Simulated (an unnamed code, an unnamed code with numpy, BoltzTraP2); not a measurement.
# What limits the mobility in MgO (Periclase)

Wanted: Fröhlich constants, polaron energies and a first estimate of mobilities in MgO (Periclase).

Calculated with the unnamed code; DFT PBEsol, scalar-relativistic, plane waves, PAW.

**What experiment says.**

“Infrared Optical Properties of Ferropericlase (Mg1-xFexO): Experiment and Theory” (2007, arxiv:0704.2267) reports for MgO, rocksalt, by infrared reflectance, oscillator fit (wedged single crystal slab, 295 K): infrared mode (TO phonon at Gamma (T1u)) 396.5 cm⁻¹.

This is a report of a sequence of runs, with most program output left out.

The database entry behind the starting cell differs from later determinations by our own check (about 0.1 % long), so it need not match the best structure at ambient conditions.

### 1. Starting point

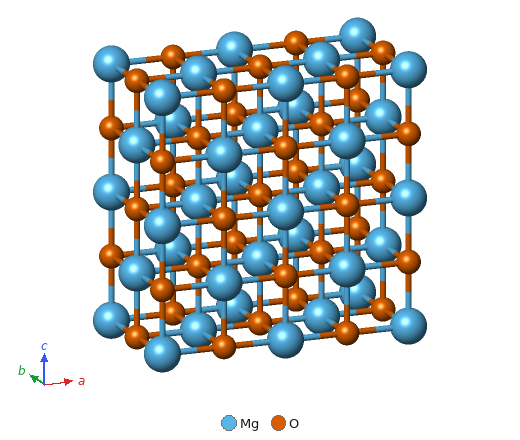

The cell as given, from a free direction (magnesium blue, oxygen orange). 2×1×2 cells are drawn. This picture shows the conventional cell, with its axes. Some periodic images of atoms are drawn too.

Coordinates:

```cif
data_structure
_symmetry_space_group_name_H-M 'P 1'
_symmetry_Int_Tables_number 1
_cell_length_a 2.9819
_cell_length_b 2.9819
_cell_length_c 2.9819
_cell_angle_alpha 60.000
_cell_angle_beta 60.000
_cell_angle_gamma 60.000
_cell_volume 18.75
loop_
_atom_site_label
_atom_site_type_symbol
_atom_site_fract_x
_atom_site_fract_y
_atom_site_fract_z
_atom_site_occupancy
Mg1 Mg 0.00000 0.00000 0.00000 1
O2 O 0.50000 0.50000 0.50000 1
```

### 2. Run at the given cell

The cell keeps its given size, so that the results do not carry the functional's error in volume. Symmetry or small forces leave the ions in place.

input.yaml

```yaml
crystal:
  lattice:
    - [0.0, 2.1085, 2.1085]
    - [2.1085, 0.0, 2.1085]
    - [2.1085, 2.1085, 0.0]
  atoms:
    - { symbol: Mg, position: [0.0, 0.0, 0.0] }
    - { symbol: O, position: [0.5, 0.5, 0.5] }
kpoints:
  mp_grid: { grid: [10, 10, 10] }
hamiltonian:
  xc: pbesol
scf:
  occupations: { method: gaussian, width: 0.02 }
output:
  forces: true
  stress: true
  eigenvalues: true
  populations: true
```

Launch:

```
$ dft run input.yaml --threads 4 --pin off --max-ram 9216MiB --backend cpu --events-out ev --progress --plain --runs-dir out
```

Elapsed: 0.38 s, on 4 threads of Arm Neoverse V2, shared host; peak memory 0.26 GiB.

This step gave:

```
free energy                         : -2475.8714 eV
pressure                            : -0.3211 GPa
energy per atom                     : -1237.9357 eV
volume per atom                     : 9.374 Å³
VBM k                               : 0, 0, 0
CBM k                               : 0, 0, 0
gap on the ground-state mesh        : 4.600 eV
direct gap on the ground-state mesh : 4.600 eV
```

At this level the gap is 4.60 eV on the k-mesh of the self-consistent run, which can miss the band edges.

### 3. Effective masses

The curvature is taken from levels at small steps around each extremum, in 13 directions and at two step lengths.

input.yaml, the sections that differ from step 2:

```yaml
scf:
  occupations: { method: gaussian, width: 0.01 }
  n_extra_bands: 8
output:
  eigenvalues: true
  eigenstates:
    kpoints:
      - [0.0, 0.0, 0.0]
      - [0.0, 0.002684626, 0.002684626]
      - [0.002684626, 0.0, 0.002684626]
      - [0.002684626, 0.002684626, 0.0]
      - [0.001898317, 0.001898317, 0.003796634]
      - [-0.001898317, 0.001898317, 0.0]
      - [0.001898317, 0.003796634, 0.001898317]
      - [-0.001898317, 0.0, 0.001898317]
      [... 98 more points cut here ...]
checkpoint:
  read: start.run
  write: ck
  compress: false
  write_wavefunctions: false
  write_every: 100000
# crystal, kpoints, hamiltonian: as in step 2
```

The job ended after 0.62 s (4 threads; peak memory 0.24 GiB).

Numbers from this step:

```
gap                             : 4.600 eV
least direct gap at the extrema : 4.600 eV
```

Principal masses from central differences at 0.008 and 0.03 1/Å; none where several bands meet, where no mass tensor could be fitted or where the gap at the point is too small for a parabola. Band extrema:

```tsv
band	point	k1	k2	k3	valleys in the zone	degeneracy	E - E_VBM (eV)	direct gap there (eV)	m1 (m_e)	m2 (m_e)	m3 (m_e)	DOS mass of one valley (m_e)	conductivity mass (m_e)	non-parabolicity (1/eV)
conduction	Γ	0	0	0	1	1	4.6	4.6	0.34	0.34	0.34	0.34	0.34	-
valence	Γ	0	0	0	1	3	0	4.6	-	-	-	-	-	-
```

The refined gap is 4.600 eV, within a few meV of the value on the ground-state mesh. The valence top is threefold here, which spin–orbit coupling would split.

### 4. Deformation potentials

Levels of different cells share no zero. Differences between bands need none; single edges are taken against the potential at the nuclei and a deep semicore band.

This step: DFT PBEsol, scalar-relativistic, plane waves, PAW (unnamed code with numpy post-processing).

This step gave:

```
bulk modulus                            : 156.1 GPa
conduction volume potential             : -6.088 eV, from the deepest semicore band
valence volume potential                : 3.494 eV, from the deepest semicore band
C11                                     : 289.7 GPa
C12                                     : 89 GPa
C44                                     : 144 GPa
shear deformation potential b           : 0.73 eV (Bir-Pikus, valence band at Γ)
shear deformation potential d           : -4.314 eV (Bir-Pikus, valence band at Γ)
effective acoustic potentials           : 6.09, 6.12 eV, electrons and holes, as the scattering model takes them: the volume part, with a shear part where a uniaxial potential or b and d were obtained; below cubic symmetry the r.m.s. over the strain directions that were run, each counted once
volume deformation potential of the gap : -9.581 eV, dE_gap/dlnV
pressure coefficient of the gap         : 61.4 meV/GPa
```

Central differences at +-0.005; hydro per unit volume strain; trig: xy = yz = xz; mean over a degenerate set; potential at the nuclei: smooth potential under a Gaussian of 0.2 Å, mean over atoms; neither reference gives absolute potentials. Deformation, by row:

```tsv
strain	band	point	kx (Å⁻¹)	ky (Å⁻¹)	kz (Å⁻¹)	dE/d(strain), from the electrostatic potential at the nuclei (eV)	the same from the deepest semicore band (eV)	lowest branch less the mean (eV)	highest branch less the mean (eV)
hydro	conduction	Γ	0	0	0	-7.936	-6.088	-	-
hydro	valence	Γ	0	0	0	1.645	3.494	0	0
zz	conduction	Γ	0	0	0	-7.941	-6.086	-	-
zz	valence	Γ	0	0	0	1.639	3.495	-0.73	1.459
trig	conduction	Γ	0	0	0	-0.017	-0.019	-	-
trig	valence	Γ	0	0	0	0.005	0.004	-14.95	7.473
```

One per cent more volume, by uniform scaling, moves the gap of 4.60 eV by -96 meV.

### 5. Zone-centre phonons and dielectric response

The response to fields and displacements at Γ gives ε∞, the Born charges and the optical modes.

This step: DFT PBEsol, scalar-relativistic, plane waves, PAW (unnamed code).

input.yaml, the sections that differ from step 3:

```yaml
scf:
  occupations: { method: fixed }
output:
  eigenvalues: true
phonons:
  method: dfpt
  dielectric: true
  rigid_motions: translations
# crystal, kpoints, hamiltonian: as in step 3
# checkpoint: removed
```

Run time: 2.5 s. Hardware: 4 threads; peak memory 0.35 GiB; 8.4 s of CPU time.

Numbers from this step:

```
Γ frequencies : 0, 0, 0, 385.7, 385.7, 385.7 cm⁻¹ (negative: imaginary), no LO-TO term
point group   : m-3m
```

ε∞:

```
3.25 0.00 0.00
0.00 3.25 0.00
0.00 0.00 3.25
```

ε₀ (ions relaxed, fixed cell):

```
10.43  0.00  0.00
 0.00 10.43  0.00
 0.00  0.00 10.43
```

Born charge (rows field, columns displacement) (e), principal values of the symmetric part by kind of site:

```tsv
atom	atoms with these values	low	middle	high	mean
Mg1	1	1.98	1.98	1.98	1.98
O2	1	-1.98	-1.98	-1.98	-1.98
```

In full for O2:

```
-1.98  0.00  0.00
 0.00 -1.98  0.00
 0.00  0.00 -1.98
```

Transverse modes. Lines of the infrared spectrum (strongest = 100):

```tsv
position (cm⁻¹)	label	IR intensity ((D/A)^2/amu), degenerate modes summed, relative
386	T1u	100
```

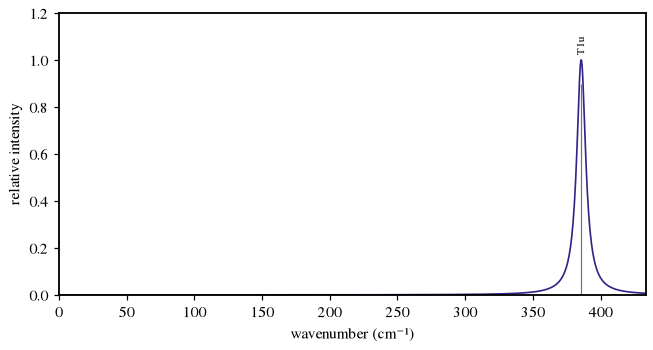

The infrared spectrum, broadened with Lorentzians of width 8 cm⁻¹; bars mark the lines.

No LO-TO term; unit eigenvectors of the mass-weighted matrix. The modes at Γ (shares of kinetic energy by element, %):

```tsv
mode	frequency (cm⁻¹)	symmetry	Mg %	O %
1	0.0	T1u	60	40
2	0.0	T1u	60	40
3	0.0	T1u	60	40
4	385.7	T1u	40	60
5	385.7	T1u	40	60
6	385.7	T1u	40	60
```

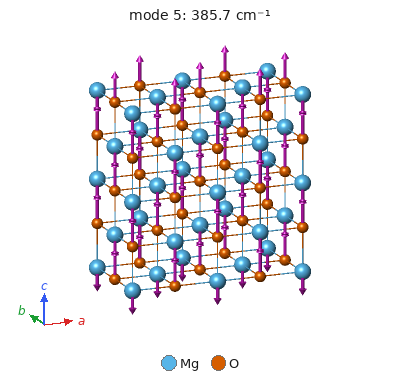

Displacement patterns of mode 5 at Γ; arrows are exaggerated. 2×1×2 conventional cells are drawn. Some periodic images of atoms are drawn too.

The ions raise the dielectric constant from 3.25 to 10.4, as means over the axes. At Γ itself the modes leave out the LO-TO term; with it the longitudinal polar modes lie above their transverse partners.

### 6. Models fed with these numbers

The masses and dielectric data now enter closed formulas: Feynman's polaron for polar coupling, and, with the potentials and the stiffness, relaxation times for acoustic, polar and impurity scattering.

This step: DFT PBEsol, scalar-relativistic, plane waves, PAW (unnamed code with numpy post-processing).

This step gave:

```yaml
electron_hydrogenic_level: 42.5 meV, effective-mass donor or acceptor, conductivity mass and static constant
electron_bohr_radius: 16.2 Å
```

Parabolic valleys; elastic rates added, polar scattering with in-scattering (Rode's ladder). Electrons at 300 K, model:

```tsv
n = N_ionised (cm^-3)	mobility (cm²/Vs)	|S| (uV/K)	conductivity (S/cm)	power factor (uW/cm K²)
1.00e15	341	908	0.0546	0.0451
1.00e16	334	711	0.535	0.27
1.00e17	298	517	4.78	1.28
1.00e18	209	327	33.5	3.59
1.00e19	112	138	180	3.44
1.00e20	80.2	41	1290	2.17
```

Isotropic Froehlich model, one effective LO mode; binding, v, w, mass and radius near 0 K, while the mobility takes v and w at 300 K. Polarons, by row:

```tsv
carrier	Froehlich alpha	alpha hw (meV)	Feynman binding energy (meV)	v	w	model mass v²/w² (band masses)	radius (Å)	Hellwarth mobility at 300 K (cm²/Vs)
electron	1.56	133	137	3.13	2.74	1.31	23	91.3
hole	4.2	359	386	3.7	2.27	2.66	4.84	2.49
```

300 K, model. Mobility, electron, mobility against carriers:

```tsv
carriers (cm^-3)	mobility, electron, mobility (cm²/Vs)
1.0e15	341
1.0e16	334
1.0e17	298
1.0e18	209
1.0e19	112
1.0e20	80.2
```

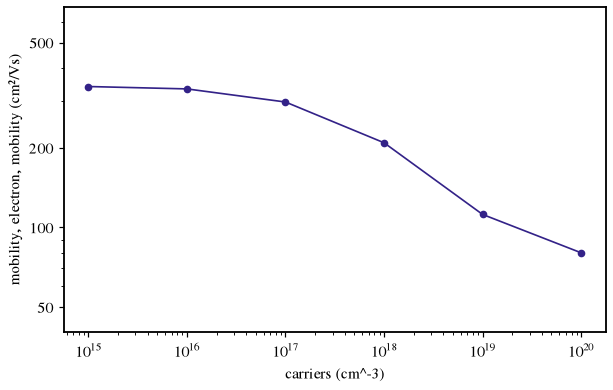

Mobility, electron, mobility, plotted against carriers.

Models at n = N_ionised = 1e16 cm^-3; no intervalley or optical deformation scattering. Table of electron mobility by temperature; values in cm²/Vs:

```tsv
temperature (K)	Hellwarth polaron	acoustic	polar optical	impurity	total
100	27200	41200	3.0e5	11700	7150
150	1430	22400	11300	18600	4370
200	348	14600	2120	26200	1580
300	91.3	7930	361	42800	334
400	48.4	5150	138	61200	133
500	33.5	3690	75.9	81000	73.8
700	22.1	2230	38.1	1.2e5	37.3
```

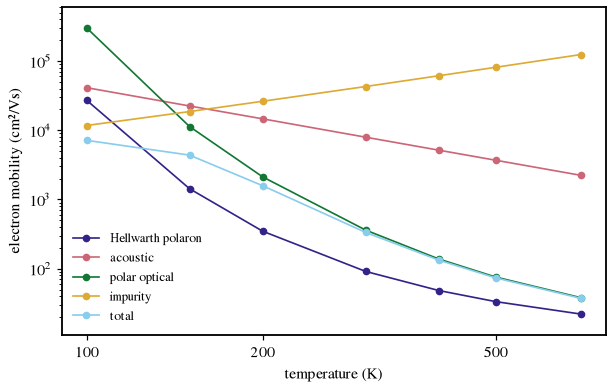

Electron mobility, plotted against temperature.

Models at n = N_ionised = 1e16 cm^-3; no intervalley or optical deformation scattering. The hole mobility, Hellwarth polaron by temperature:

```tsv
temperature (K)	hole mobility, Hellwarth polaron (cm²/Vs)
100	749
150	39.5
200	9.66
300	2.49
400	1.31
500	0.917
700	0.637
```

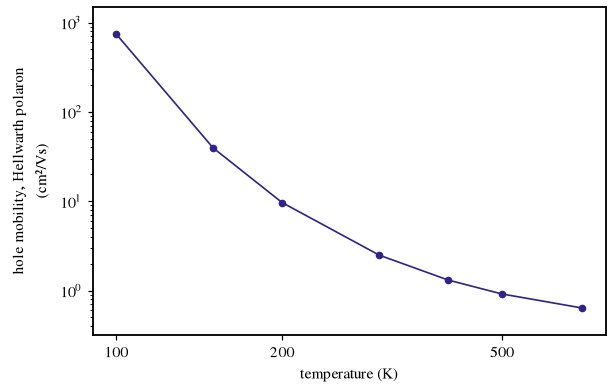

Hole mobility, Hellwarth polaron against temperature.

Formulas: α = (e²/4πε₀ħ)(1/ε∞ − 1/ε₀)√(m/2ħω) with the density-of-states mass of one valley; Feynman's variational v and w at temperature (Ōsaka), with Hellwarth's mobility on the conductivity mass; acoustic rate ∝ D² kT g(E)/C; Brooks–Herring impurities; elastic rates added at each energy, and the polar term solved with its in-scattering on Rode's ladder of energies E ± ħω; hydrogenic level 13.6 eV · m/ε₀² on the conductivity mass. The relaxation-time rows were computed again from the same inputs, since a first pass had left out the in-scattering and read low.

The models took:

| Item | Value |
| --- | --- |
| masses from | DFT PBEsol, scalar-relativistic, plane waves, PAW  |
| coupling from | DFT PBEsol, scalar-relativistic, plane waves, PAW  |
| ε∞ | 3.248  |
| ε static | 10.43  |
| LO energy | 85.68 meV, effective (Hellwarth-Biaggio B) |
| longitudinal modulus | 324.7 GPa |
| potential reference | deepest semicore band  |
| electron DOS mass | 0.34 m_e, one valley and band |
| electron conductivity mass | 0.34 m_e |
| electron valleys or bands | 1  |
| electron deformation potential | 6.09 eV (0.5 at least) |
| hole DOS mass | 2.47 m_e, one valley and band |
| hole conductivity mass | 2.25 m_e |
| hole valleys or bands | 3  |

### 7. Summary of results

```yaml
electron_polaron: α = 1.56, binding 137 meV, Hellwarth mobility (polar modes) 91.3 cm²/Vs at 300 K
hole_polaron: α = 4.2, binding 386 meV, Hellwarth mobility (polar modes) 2.49 cm²/Vs at 300 K
electron_mobility_model_300_k_1e17_cm_minus3: 298 cm²/Vs
electron_hydrogenic_level: 42.5 meV, effective-mass donor or acceptor, conductivity mass and static constant
electron_bohr_radius: 16.2 Å
```

What this shows: The relaxation-time mobilities include in-scattering, computed again from the inputs after a first pass without it. Both carriers couple with intermediate strength, and form large polarons of raised mass. No relaxation-time mobility is given for the hole: its polar coupling is too strong for a scattering picture. The continuum model cannot tell whether a carrier traps itself on a few atoms, as holes do in many halides and oxides. Two models stand side by side: the polaron model dresses the carrier and counts polar modes alone, while the relaxation-time model keeps the bare mass and adds acoustic and impurity scattering, so their mobilities need not agree. Hellwarth's formula also reads low where kT is well under the phonon energy, by about 3kT/2ħω. For electrons at 300 K and 1e16 cm⁻³ the polar optical scattering limits the model's mobility. These are closed-form models on parabolic, isotropic bands, good for trends. They leave out intervalley, optical deformation and piezoelectric scattering, so where polar coupling is weak the mobilities can be several times too high, for holes up to ten times. Semilocal functionals usually give gaps that are too small, and light masses that are too light along with them. Without spin–orbit coupling the valence top is threefold; the coupling would split off one band and change the heavy-hole masses. Heavy hole masses rest on level differences of a few meV, which the changing plane-wave count disturbs at this cutoff; they can be off by a quarter.

Comparison with the measured values:

```
                                      quantity  measured        PBEsol
infrared mode, TO phonon at Gamma (T1u) (cm⁻¹)     396.5  386 (-2.7 %)
```

Measured values from arxiv:0704.2267 (2007).

How well it matches: The infrared mode is off by -2.7 %: good agreement. The grades are ours: good and fair within 3 and 7 % for the infrared mode. For infrared mode the calculation has a static lattice, without zero-point motion or thermal motion (measured at up to 295 K).

[Launcher and loader lines and one remark on files are left out of these logs.]

[Logs are printed without paths, hosts, clocks, repeated set-up lines and the standing remarks that a program may print on its own settings, such as how far it seeks lower states.]

[Hosts, paths, dates, database ids (printed as entryN), source tags and the programs' standing remarks are cut or masked in the printed files.]
